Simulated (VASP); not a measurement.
**Gap, carriers and strain in ZnO**

Aim: the gap of ZnO, the masses at its band edges and their response to strain. The start is a cell from a database of measured crystal structures.

Calculated with VASP 6.6.1; PBE; plane waves and PAW (Zn, O), in the first sound run; inputs show where later runs differ.

Experimental background.

“Band structure of ZnO from resonant x-ray emission spectroscopy” (2008, arxiv:0805.4641) quotes from earlier work for ZnO, wurtzite (bulk crystal): band gap (fundamental direct gap at Gamma, experimental literature value) 3.4 eV [Rounded literature value quoted in passing for comparison with theory; sample, method and …].

## (1) Starting point

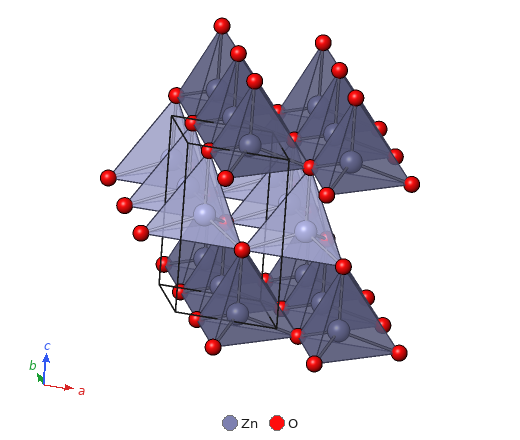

The cell as given, slightly off an axis (zinc blue, oxygen red). 2×3×1 cells are drawn. Some periodic images of atoms are drawn too.

Coordinates:

```xyz
4
Lattice="3.2493 0.0000 0.0000 -1.6247 2.8140 0.0000 0.0000 0.0000 5.2057" Properties=species:S:1:pos:R:3 pbc="T T T"
Zn    0.0000    1.8760    2.6029
Zn    1.6247    0.9380    0.0000
O     1.6247    0.9380    1.9730
O     0.0000    1.8760    4.5759
```

## (2) Relaxation of the atoms

The cell is kept as given; the atoms are relaxed first, so that no residual force shifts the band edges.

File INCAR:

```
SYSTEM = ZnO
PREC = Accurate
ENCUT = 520
EDIFF = 1E-06
NELM = 100
ISMEAR = 0
SIGMA = 0.02
LREAL = .FALSE.
ALGO = Normal
GGA = PE
NBANDS = 24
LORBIT = 11
LWAVE = .FALSE.
LCHARG = .FALSE.
KPAR = 4
IBRION = 2
NSW = 40
ISIF = 2
EDIFFG = -0.005
```

File POSCAR:

```
ZnO
1.0
    3.2493080000      0.0000000000      0.0000000000
   -1.6246540000      2.8139830000      0.0000000000
    0.0000000000      0.0000000000      5.2057090000
Zn O
2 2
Direct
    0.3333330000      0.6666670000      0.5000000000
    0.6666670000      0.3333330000      0.0000000000
    0.6666670000      0.3333330000      0.3790100000
    0.3333330000      0.6666670000      0.8790100000
```

File KPOINTS:

```
Automatic mesh
0
Gamma
10 10 6
0 0 0
```

Potentials, in the order of the species: Zn and O (PBE family, release 64).

Command:

```sh
> mpirun -np 4 vasp_std
```

The log of the run:

```text
[banner, memory and clock lines left out]
running    4 mpi-ranks, on    1 nodes
 distrk:  each k-point on    1 cores,    4 groups
 distr:  one band on    1 cores,    1 groups

 POSCAR found type information on POSCAR ZnO
 POSCAR found :  2 types and       4 ions
 LDA part: xc-table for (Slater+PW92), standard interpolation
 POSCAR, INCAR and KPOINTS ok, starting setup
 FFT: planning ... GRIDC
 FFT: planning ... GRID_SOFT
 FFT: planning ... GRID
 WAVECAR not read
 entering main loop
       N       E                     dE             d eps       ncg     rms          rms(c)
DAV:   1     0.284187948495E+03    0.28419E+03   -0.18776E+04  2736   0.219E+03
DAV:   2     0.723442075162E+01   -0.27695E+03   -0.26307E+03  2920   0.422E+02
DAV:   3    -0.206285361728E+02   -0.27863E+02   -0.27644E+02  3128   0.141E+02
DAV:   4    -0.210617664868E+02   -0.43323E+00   -0.43305E+00  3024   0.185E+01
DAV:   5    -0.210643711788E+02   -0.26047E-02   -0.26047E-02  3168   0.138E+00    0.147E+01
DAV:   6    -0.176679598052E+02    0.33964E+01   -0.89690E+00  4560   0.667E+01    0.905E+00
DAV:   7    -0.178524715558E+02   -0.18451E+00   -0.27453E+00  2792   0.182E+01    0.537E+00
DAV:   8    -0.178676477811E+02   -0.15176E-01   -0.61110E-01  4048   0.794E+00    0.167E+00
DAV:   9    -0.178147714001E+02    0.52876E-01   -0.12838E-01  4096   0.675E+00    0.312E-01
DAV:  10    -0.178178426099E+02   -0.30712E-02   -0.44723E-02  2752   0.147E+00    0.145E-01
DAV:  11    -0.178178371159E+02    0.54939E-05   -0.97328E-04  3592   0.342E-01    0.294E-02
DAV:  12    -0.178178919577E+02   -0.54842E-04   -0.78643E-05  3200   0.107E-01    0.301E-02
DAV:  13    -0.178178880720E+02    0.38857E-05   -0.20240E-05  3488   0.929E-02    0.110E-02
DAV:  14    -0.178178870974E+02    0.97457E-06   -0.87941E-06  3160   0.367E-02
   1 F= -.17817887E+02 E0= -.17817887E+02  d E =-.178179E+02
 curvature:   0.00 expect dE= 0.000E+00 dE for cont linesearch  0.000E+00
 trial: gam= 0.00000 g(F)=  0.108E-02 g(S)=  0.000E+00 ort = 0.000E+00 (trialstep = 0.100E+01)
 search vector abs. value=  0.108E-02
 bond charge predicted
       N       E                     dE             d eps       ncg     rms          rms(c)
DAV:   1    -0.178180151888E+02   -0.12712E-03   -0.27734E-01  2688   0.388E+00    0.106E-01
DAV:   2    -0.178186130066E+02   -0.59782E-03   -0.62209E-03  3064   0.654E-01    0.654E-02
DAV:   3    -0.178185989461E+02    0.14061E-04   -0.24913E-05  2936   0.526E-02    0.409E-02
DAV:   4    -0.178185925916E+02    0.63545E-05   -0.21830E-05  3248   0.568E-02    0.407E-03
DAV:   5    -0.178185931342E+02   -0.54260E-06   -0.83681E-06  2736   0.225E-02
   2 F= -.17818593E+02 E0= -.17818593E+02  d E =-.706037E-03
 trial-energy change:   -0.000706  1 .order   -0.000711   -0.001085   -0.000337
 step:   1.4767(harm=  1.4501)  dis= 0.00534  next Energy=   -17.818673 (dE=-0.786E-03)
 bond charge predicted
       N       E                     dE             d eps       ncg     rms          rms(c)
DAV:   1    -0.178185377620E+02    0.54830E-04   -0.63062E-02  2688   0.185E+00    0.506E-02
DAV:   2    -0.178186742349E+02   -0.13647E-03   -0.14204E-03  3080   0.312E-01    0.305E-02
DAV:   3    -0.178186712315E+02    0.30034E-05   -0.56004E-06  2928   0.248E-02    0.191E-02
DAV:   4    -0.178186698055E+02    0.14259E-05   -0.45551E-06  2848   0.261E-02    0.184E-03
DAV:   5    -0.178186699301E+02   -0.12451E-06   -0.19058E-06  2272   0.110E-02
   3 F= -.17818670E+02 E0= -.17818670E+02  d E =-.782833E-03
 curvature:  -0.72 expect dE=-0.716E-07 dE for cont linesearch -0.716E-07
 trial: gam= 0.00000 g(F)=  0.990E-07 g(S)=  0.000E+00 ort =-0.104E-04 (trialstep = 0.110E+01)
 search vector abs. value=  0.991E-07
 reached required accuracy - stopping structural energy minimisation
```

Run time: 20 s. Hardware: 4 MPI ranks of Intel Xeon Platinum 8259CL at 2.50GHz (Skylake/Cascade Lake), shared host; peak memory 0.76 GiB; 77 s of CPU time.

Lines that name or quote the potential files are left out of all logs, and their timing lines are given in words.

From OUTCAR (step 2):

```text
ion  position               nearest neighbor table
   1  0.333  0.667  0.500-   4 1.97   3 1.98   3 1.98   3 1.98
   2  0.667  0.333  0.000-   3 1.97   4 1.98   4 1.98   4 1.98
   3  0.667  0.333  0.379-   2 1.97   1 1.98   1 1.98   1 1.98
   4  0.333  0.667  0.879-   1 1.97   2 1.98   2 1.98   2 1.98

  LATTYP: Found a hexagonal cell.
 ALAT       =     3.2493080000
 C/A-ratio  =     1.6020977390

 Subroutine GETGRP returns: Found 12 space group operations
 (whereof  6 operations were pure point group operations)

The static configuration has the point symmetry C_3v.
 The point group associated with its full space group is C_6v.

 Found     56 irreducible k-points:

   k-points           NKPTS =     56   k-points in BZ     NKDIM =     56   number of bands    NBANDS=     24

   dimension x,y,z NGX =    24 NGY =   24 NGZ =   40
   dimension x,y,z NGXF=    48 NGYF=   48 NGZF=   80

   ENCUT  =  520.0 eV  38.22 Ry    6.18 a.u.   6.04  6.04  9.68*2*pi/ulx,y,z

   NELECT =      36.0000    total number of electrons

 k-points in reciprocal lattice and weights: Automatic mesh
   0.00000000  0.00000000  0.00000000       0.002
   0.10000000  0.00000000  0.00000000       0.010
   0.20000000  0.00000000  0.00000000       0.010
   0.30000000  0.00000000  0.00000000       0.010
   0.40000000  0.00000000  0.00000000       0.010
   0.50000000  0.00000000  0.00000000       0.005
   0.10000000  0.10000000  0.00000000       0.010
   0.20000000  0.10000000  0.00000000       0.020
   0.30000000  0.10000000  0.00000000       0.020
[...]
0.40000000  0.20000000  0.50000000       0.010
   0.30000000  0.30000000  0.50000000       0.010

 average (electrostatic) potential at core
       1 -35.8008       2 -35.8008       3 -73.1444       4 -73.1444

 E-fermi :   1.3539

 k-point     1 :       0.0000    0.0000    0.0000
  band No.  band energies     occupation
    ...
     14       0.4113      2.00000
     15       0.4113      2.00000
     16       1.1193      2.00000
     17       1.2053      2.00000
     18       1.2053      2.00000
     19       1.9926      0.00000
     20       6.3994      0.00000
     21       9.4551      0.00000
     22      14.0453      0.00000
     23      14.0454      0.00000
    ...

 k-point     2 :       0.1000    0.0000    0.0000
  band No.  band energies     occupation
    ...
     14       0.0479      2.00000
     15       0.2763      2.00000
     16       0.5946      2.00000
     17       1.0535      2.00000
     18       1.1325      2.00000
     19       2.7352      0.00000
     20       6.8141      0.00000
     21       9.4483      0.00000
     22      13.0458      0.00000
     23      14.1469      0.00000
    ...

 k-point     3 :       0.2000    0.0000    0.0000
  band No.  band energies     occupation
    ...
     14      -0.8132      2.00000
     15      -0.1519      2.00000
     16      -0.0757      2.00000
     17       0.8507      2.00000
     18       0.9333      2.00000
     19       3.8637      0.00000
     20       7.7490      0.00000
     21       9.4136      0.00000
     22      11.4984      0.00000
     23      13.3408      0.00000
    ...

  Total        1.7222600      1.7222596      1.9245393      0.0000000      0.0000000      0.0000000
  in kB       57.9718354     57.9718242     64.7806250      0.0000000      0.0000000      0.0000000
  external PRESSURE =      60.2414282 kB  Pullay stress =       0.0000000 kB

  energy-cutoff  :      520.00
  volume of cell :       47.60
      direct lattice vectors                 reciprocal lattice vectors
     3.249308000  0.000000000  0.000000000     0.307757836  0.177684087  0.000000000
    -1.624654000  2.813983000  0.000000000     0.000000000  0.355368174  0.000000000
     0.000000000  0.000000000  5.205709000     0.000000000  0.000000000  0.192096792

 POSITION                                       TOTAL-FORCE (eV/Angst)
 -----------------------------------------------------------------------------------
     -0.00000      1.87599      2.59751         0.000000      0.000000      0.000716
      1.62466      0.93799      5.20037        -0.000000     -0.000000      0.000716
      1.62466      0.93799      1.97836        -0.000000     -0.000000     -0.000716
     -0.00000      1.87599      4.58121        -0.000000      0.000000     -0.000716
 -----------------------------------------------------------------------------------
    total drift:                                0.000413     -0.000238     -0.002685

  FREE ENERGIE OF THE ION-ELECTRON SYSTEM (eV)
  ---------------------------------------------------
  free  energy   TOTEN  =       -17.8186699301 eV

  energy  without entropy=      -17.8186699301  energy(sigma->0) =      -17.81866993

 reached required accuracy - stopping structural energy minimisation

 total charge
# of ion       s       p       d       tot
------------------------------------------
    1        0.458   0.488   9.904  10.849
    2        0.458   0.488   9.904  10.849
    3        1.550   3.459   0.000   5.009
    4        1.550   3.459   0.000   5.009
--------------------------------------------------
tot          4.014   7.894  19.808  31.716

[... 3 further parts left out ...]
```

CONTCAR:

```
ZnO
   1.00000000000000
     3.2493080000000001    0.0000000000000000    0.0000000000000000
    -1.6246540000000000    2.8139829999999999    0.0000000000000000
     0.0000000000000000    0.0000000000000000    5.2057089999999997
  Zn              O
     2     2
Direct
     0.3333330000000032    0.6666669999999968    0.4989739081526107
     0.6666669999999968    0.3333330000000032    0.9989739081526108
     0.6666669999999968    0.3333330000000032    0.3800360918473903
     0.3333330000000032    0.6666669999999968    0.8800360918473902
```

The gap is read on the k-mesh alone, so it is an upper bound where the band edges lie off the mesh. The run keeps the 12 symmetry operations of its start, so it cannot find a distortion of lower symmetry.

Step by step:

```tsv
step	energy less that of the first step (eV)	largest force (eV/Å)
1	0.0000	0.0750
2	-0.0007	0.0233
3	-0.0008	0.0007
```

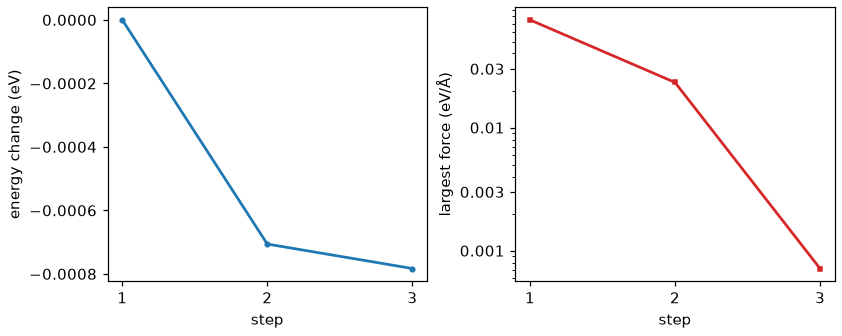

Energy and largest force along the relaxation.

The relaxed structure:

```xyz
4
Lattice="3.2493 0.0000 0.0000 -1.6247 2.8140 0.0000 0.0000 0.0000 5.2057" Properties=species:S:1:pos:R:3 pbc="T T T"
Zn    0.0000    1.8760    2.5975
Zn    1.6247    0.9380   -0.0053
O     1.6247    0.9380    1.9784
O     0.0000    1.8760    4.5812
```

This step gave:

```yaml
scf_cycles: 24
electrons: 36
bands: 24
irreducible_k_points: 56
symmetry_operations: 12
free_energy_toten: -17.82 eV
fermi_energy: 1.354 eV
pressure: 6.024 GPa
metallic: no
valence_top_at_k: 0, 0, 0
conduction_bottom_at_k: 0, 0, 0
least_direct_gap_at_k: 0, 0, 0
gap_on_the_k_mesh: 0.7873 eV
least_direct_gap_on_the_k_mesh: 0.7873 eV
```

## (3) Bands on a dense mesh

A dense even mesh and a path are solved together, since either alone can miss a band edge.

INCAR: that of step 2 with these lines changed.

```diff
@@ -10,3 +10,3 @@
 GGA = PE
-NBANDS = 24
+NBANDS = 32
 LORBIT = 11
@@ -15,5 +15,2 @@
 KPAR = 4
-IBRION = 2
-NSW = 40
 ISIF = 2
-EDIFFG = -0.005
```

File POSCAR:

```
ZnO
1.0
    3.2493080000      0.0000000000      0.0000000000
   -1.6246540000      2.8139830000      0.0000000000
    0.0000000000      0.0000000000      5.2057090000
Zn O
2 2
Direct
    0.3333330000      0.6666670000      0.4989739082
    0.6666670000      0.3333330000      0.9989739082
    0.6666670000      0.3333330000      0.3800360918
    0.3333330000      0.6666670000      0.8800360918
```

File KPOINTS:

```
Automatic mesh
0
Gamma
14 14 8
0 0 0
```

File KPOINTS_OPT:

```
Line mode
24
Line-mode
Reciprocal
  0.00000000   0.00000000   0.00000000 GAMMA
  0.50000000   0.00000000   0.00000000 M

  0.50000000   0.00000000   0.00000000 M
  0.33333333   0.33333333   0.00000000 K

  0.33333333   0.33333333   0.00000000 K
  0.00000000   0.00000000   0.00000000 GAMMA

  0.00000000   0.00000000   0.00000000 GAMMA
  0.00000000   0.00000000   0.50000000 A

  0.00000000   0.00000000   0.50000000 A
  0.50000000   0.00000000   0.50000000 L

  0.50000000   0.00000000   0.50000000 L
  0.33333333   0.33333333   0.50000000 H

  0.33333333   0.33333333   0.50000000 H
  0.00000000   0.00000000   0.50000000 A

  0.50000000   0.00000000   0.50000000 L
  0.50000000   0.00000000   0.00000000 M

  0.33333333   0.33333333   0.00000000 K
  0.33333333   0.33333333   0.50000000 H
```

Command:

```sh
> mpirun -np 4 vasp_std
```

The log of the run:

```text
[... set-up lines as in an earlier step ...]
 entering main loop
       N       E                     dE             d eps       ncg     rms          rms(c)
DAV:   1     0.311168653282E+03    0.31117E+03   -0.16953E+04  7976   0.164E+03
DAV:   2     0.139690772335E+02   -0.29720E+03   -0.26893E+03  7720   0.385E+02
DAV:   3    -0.204358115045E+02   -0.34405E+02   -0.33887E+02  9216   0.122E+02
DAV:   4    -0.210622657320E+02   -0.62645E+00   -0.62600E+00  8232   0.173E+01
DAV:   5    -0.210646728253E+02   -0.24071E-02   -0.24071E-02  9272   0.112E+00    0.147E+01
DAV:   6    -0.176483442424E+02    0.34163E+01   -0.37972E+00 11608   0.500E+01    0.896E+00
DAV:   7    -0.178592593731E+02   -0.21092E+00   -0.28699E+00  8600   0.139E+01    0.535E+00
DAV:   8    -0.178552996074E+02    0.39598E-02   -0.34726E-01 10072   0.487E+00    0.159E+00
DAV:   9    -0.178174150085E+02    0.37885E-01   -0.53146E-02 11160   0.432E+00    0.295E-01
DAV:  10    -0.178185991461E+02   -0.11841E-02   -0.21641E-02  8408   0.961E-01    0.966E-02
DAV:  11    -0.178187711377E+02   -0.17199E-03   -0.45788E-04  8736   0.341E-01    0.397E-02
DAV:  12    -0.178187913167E+02   -0.20179E-04   -0.11147E-04  8976   0.287E-01    0.192E-02
DAV:  13    -0.178187957212E+02   -0.44045E-05   -0.28983E-05  8920   0.956E-02    0.126E-02
DAV:  14    -0.178187942956E+02    0.14256E-05   -0.10316E-05  8976   0.239E-02    0.145E-03
DAV:  15    -0.178187941193E+02    0.17627E-06   -0.42608E-07  5072   0.457E-03
   1 F= -.17818794E+02 E0= -.17818794E+02  d E =-.126829E-41
 Start KPOINTS_OPT (optional k-point list driver)
k-point batch [1-120\216]
       N       E                     dE             ncg
DAV:   1     0.202381731392E+05   -0.74816E+05     8008
DAV:   2    -0.139563156556E+05   -0.34194E+05     7696
DAV:   3    -0.177620591912E+05   -0.38057E+04     9184
DAV:   4    -0.178335915775E+05   -0.71532E+02     8280
DAV:   5    -0.178338306015E+05   -0.23902E+00     9128
DAV:   6    -0.178338319119E+05   -0.13104E-02     8320
DAV:   7    -0.178338319223E+05   -0.10436E-04     7976
DAV:   8    -0.178338319226E+05   -0.24374E-06     5536
k-point batch [121-216\216]
       N       E                     dE             ncg
DAV:   1     0.372021278091E+05   -0.11427E+06     6376
DAV:   2     0.970338038655E+04   -0.27499E+05     6176
DAV:   3     0.665300499986E+04   -0.30504E+04     7384
DAV:   4     0.659734756217E+04   -0.55657E+02     6592
DAV:   5     0.659716605763E+04   -0.18150E+00     7376
DAV:   6     0.659716500335E+04   -0.10543E-02     6536
DAV:   7     0.659716499455E+04   -0.88011E-05     6440
DAV:   8     0.659716499436E+04   -0.18303E-06     4352
```

It took 53 s on 4 MPI ranks; peak memory 1.4 GiB; 3.5 min of CPU time.

Parts of OUTCAR (step 3):

```text
 Found    120 irreducible k-points:

   k-points           NKPTS =    120   k-points in BZ     NKDIM =    120   number of bands    NBANDS=     32

   NELECT =      36.0000    total number of electrons

 E-fermi :   1.3899

 k-point     1 :       0.0000    0.0000    0.0000
  band No.  band energies     occupation
    ...
     14       0.4112      2.00000
     15       0.4112      2.00000
     16       1.1192      2.00000
     17       1.2052      2.00000
     18       1.2052      2.00000
     19       1.9925      0.00000
     20       6.3994      0.00000
     21       9.4549      0.00000
     22      14.0453      0.00000
     23      14.0453      0.00000
    ...

 k-point     2 :       0.0714    0.0000    0.0000
  band No.  band energies     occupation
    ...
     14       0.2213      2.00000
     15       0.3410      2.00000
     16       0.8160      2.00000
     17       1.0862      2.00000
     18       1.1677      2.00000
     19       2.4469      0.00000
     20       6.6191      0.00000
     21       9.4517      0.00000
     22      13.4659      0.00000
     23      14.0978      0.00000
    ...

  Total        1.7169964      1.7169961      1.9210271      0.0000000      0.0000000      0.0000000
  in kB       57.7946624     57.7946512     64.6624026      0.0000000      0.0000000      0.0000000
  external PRESSURE =      60.0839054 kB  Pullay stress =       0.0000000 kB

 POSITION                                       TOTAL-FORCE (eV/Angst)
 -----------------------------------------------------------------------------------
     -0.00000      1.87599      2.59751         0.000000     -0.000000      0.000756
      1.62466      0.93799      5.20037        -0.000000      0.000000      0.000756
      1.62466      0.93799      1.97836         0.000000      0.000000     -0.000756
     -0.00000      1.87599      4.58121        -0.000000     -0.000000     -0.000756
 -----------------------------------------------------------------------------------
    total drift:                                0.000413     -0.000238     -0.002646

  FREE ENERGIE OF THE ION-ELECTRON SYSTEM (eV)
  ---------------------------------------------------
  free  energy   TOTEN  =       -17.8187941193 eV

  energy  without entropy=      -17.8187941193  energy(sigma->0) =      -17.81879412

[... 7 parts as in an earlier step ...]

[... 7 further parts left out ...]
```

This step gave:

| Quantity | Value |
| --- | --- |
| SCF cycles | 15 |
| bands | 32 |
| irreducible k-points | 120 |
| Fermi energy | 1.390 eV |
| pressure | 6.008 GPa |
| least gap on mesh and path | 0.7873 eV |
| least direct gap on mesh and path | 0.7873 eV |

The electronic bands at the labelled points (eV, zero at the valence-band top; v1 is the highest filled band, c1 the lowest empty one):

```tsv
point	v4	v3	v2	v1	c1	c2	c3
Γ	-0.79	-0.09	0.00	0.00	0.79	5.19	8.25
M	-2.82	-2.28	-1.27	-0.85	5.77	6.86	7.63
K	-3.52	-1.91	-1.91	-1.75	7.68	7.68	7.72
Γ	-0.79	-0.09	0.00	0.00	0.79	5.19	8.25
A	-0.39	-0.39	-0.39	-0.39	3.46	3.46	10.10
L	-1.52	-1.52	-1.35	-1.35	5.72	5.72	8.42
H	-2.70	-2.70	-1.22	-1.22	8.00	8.00	8.02
A	-0.39	-0.39	-0.39	-0.39	3.46	3.46	10.10
jump to L	-1.52	-1.52	-1.35	-1.35	5.72	5.72	8.42
M	-2.82	-2.28	-1.27	-0.85	5.77	6.86	7.63
jump to K	-3.52	-1.91	-1.91	-1.75	7.68	7.68	7.72
H	-2.70	-2.70	-1.22	-1.22	8.00	8.00	8.02
```

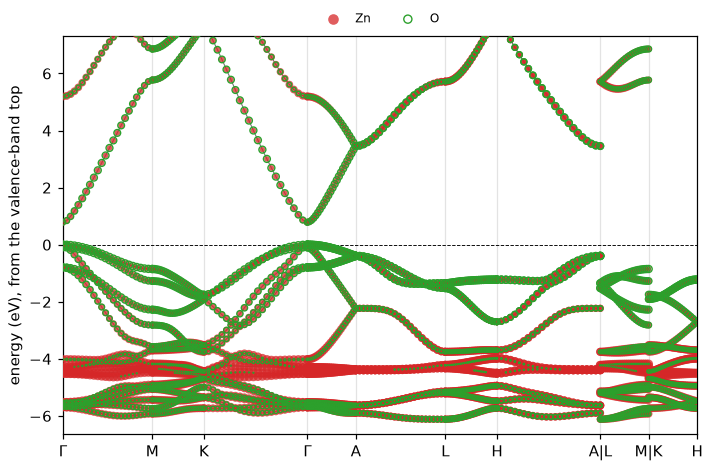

Electronic bands along the path; dots are coloured as in the legend, and their area grows with the weight.

On this path the gap is direct, 0.79 eV, with the valence top at Γ and the conduction bottom at Γ.

[end of part 1 of 10]

[Lines on the potential files, build, host, timing and source positions are cut from VASP's logs without a mark.]

[Logs are printed without paths, hosts, clocks, repeated set-up lines and the standing remarks that a program may print on its own settings, such as how far it seeks lower states.]

[Hosts, paths, dates, database ids (printed as entryN), source tags and the programs' standing remarks are cut or masked in the printed files.]

[In band tables of VASP the shares of atoms and orbitals are scaled to a sum of 1 inside the atoms' spheres.]
